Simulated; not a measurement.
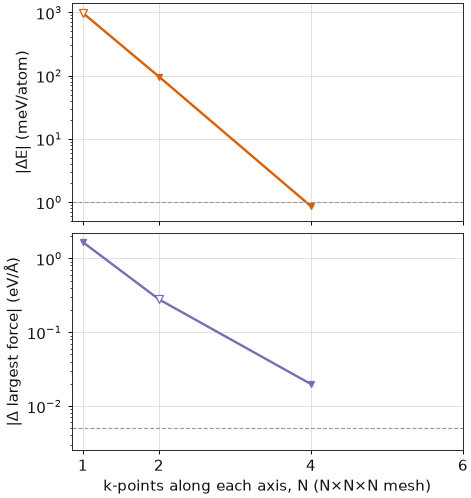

One cell, run at 4 values of the k-point mesh.
The run: Si (P1, 8 atoms in the cell), by DFT PBE, scalar-relativistic, plane waves, PAW; cutoff 420 eV, Gaussian smearing of 0.1 eV.
ΔE is the free energy less its value at the densest setting, 6×6×6.
Dashed lines or grey bands mark the tolerance: 1 meV/atom and 0.005 eV/Å.
On logarithmic panels, open markers lie below the reference value and filled ones above.
The atoms sit off their equilibrium sites.

**What is enough for the free energy to 1 meV/atom?**

The free energy is within 1 meV/atom of the densest setting's value from 4×4×4 on. That rests on a single mesh and may be a chance crossing. It is off by 980 meV/atom at 1×1×1 and 96 meV/atom at 2×2×2 (on both sides of it). The system is metallic at this level, and the Fermi surface makes the k-point sum converge slowly and unevenly.

**And the largest force, to 0.005 eV/Å?**

The largest force at the last setting but one, 4×4×4, is still more than 0.005 eV/Å from the densest setting's value, so the scan doesn't show it converged. It is off by 1.7 eV/Å at 1×1×1, 0.28 eV/Å at 2×2×2 and 0.02 eV/Å at 4×4×4 (on both sides of it).

Cost: 4 timed runs behind this (PBE single point; inputs of 8 atoms) took 0.81 to 13 s of wall time each, on 2 threads of Intel Xeon at 2.7 GHz. Launch command: `dft run input.yaml --threads 2 --pin off --max-ram 5120MiB --backend cpu --events-out ev --progress --plain --runs-dir out`. The hosts were shared, and the program was a development build.
